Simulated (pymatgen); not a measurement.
# X-ray and neutron powder patterns of CuH₄O₂F₂

CuH₄O₂F₂ (space group C2/m, No. 12), a = 6.817 Å, b = 7.338 Å, c = 3.377 Å and β = 110.9° (computed by DFT). Both patterns were computed from this one structure by kinematic theory, for Cu Kα₁ radiation (1.5406 Å) and neutrons of 1.622 Å (nuclear scattering alone). The axis d doesn’t depend on the wavelength, so lines of the same planes stand at the same place.

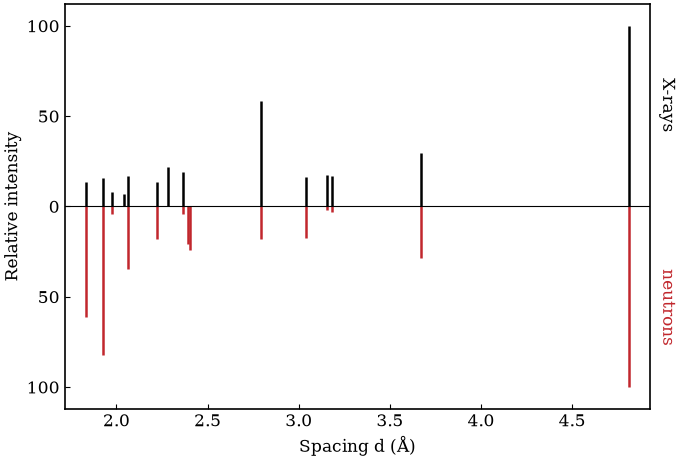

(110), at d = 4.810 Å, is the strongest line with both in the range shown. (201) goes from 16 % with X-rays to 82 % with neutrons. (201̄) goes from 58 % with X-rays to 18 % with neutrons. X-rays scatter from electrons, so Cu with 29 of them outweighs H with 1, and the atoms' scattering falls off towards small d. Neutrons scatter from nuclei, without such a fall-off, and with scattering lengths that have nothing to do with the number of electrons: 7.7 fm for Cu, 5.7 fm for F, 5.8 fm for O and −3.7 fm for H. The negative sign of H means a phase opposite to that of the other nuclei. Both patterns are scaled to their strongest line in the range shown; lines under about 1 % are missing. Whether CuH₄O₂F₂ takes this structure at room conditions isn't tested here.

Measured cost of the runs behind these results (pymatgen, CuH4O2F2), all on 1 thread of Arm Neoverse V2, shared host:

| run | wall time |
| --- | --- |
| X-ray powder pattern | 1.5 s |
| neutron powder pattern | 1.3 s |
